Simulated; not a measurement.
# The crystal structure of YCI

YCI, monoclinic, space group C2/m (No. 12); a = 7.215 Å, b = 3.863 Å, c = 10.393 Å and β = 93.7°. The picture shows the structure after relaxing cell and atoms with PBE with D4 dispersion.

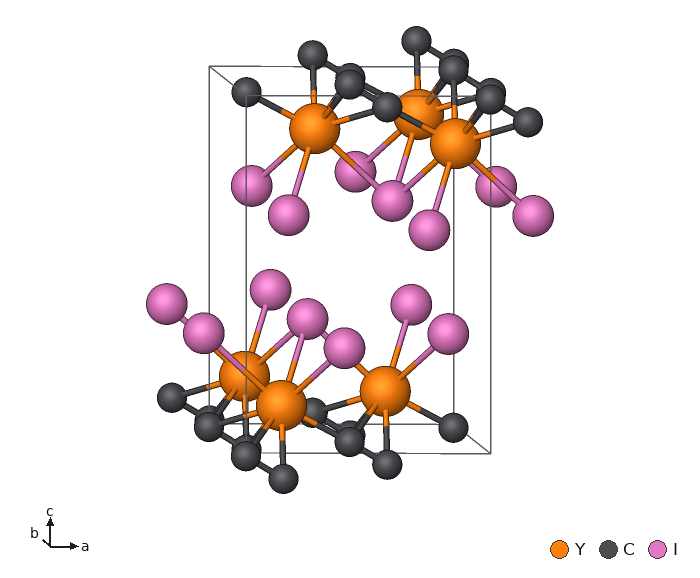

The frame is the conventional cell. Atoms beyond the cell are drawn where they complete the neighbours of those inside.

Around each Y lie five C and three I, 2.33–3.20 Å away. Each C is bound to one C and five Y. Each I is bound to three Y. The bonds drawn link the atoms into layers; none run from one layer to the next.

The conventional cell holds 4 formula units in 289.0 Å³, which makes a density of 5.24 g/cm³.

Cost of the run (cell relaxation, PBE+D4, YCI, 6 atoms, k-mesh 10×10×4, cutoff 420 eV): 46 s of wall time on 8 threads of Arm Neoverse V1, shared host.
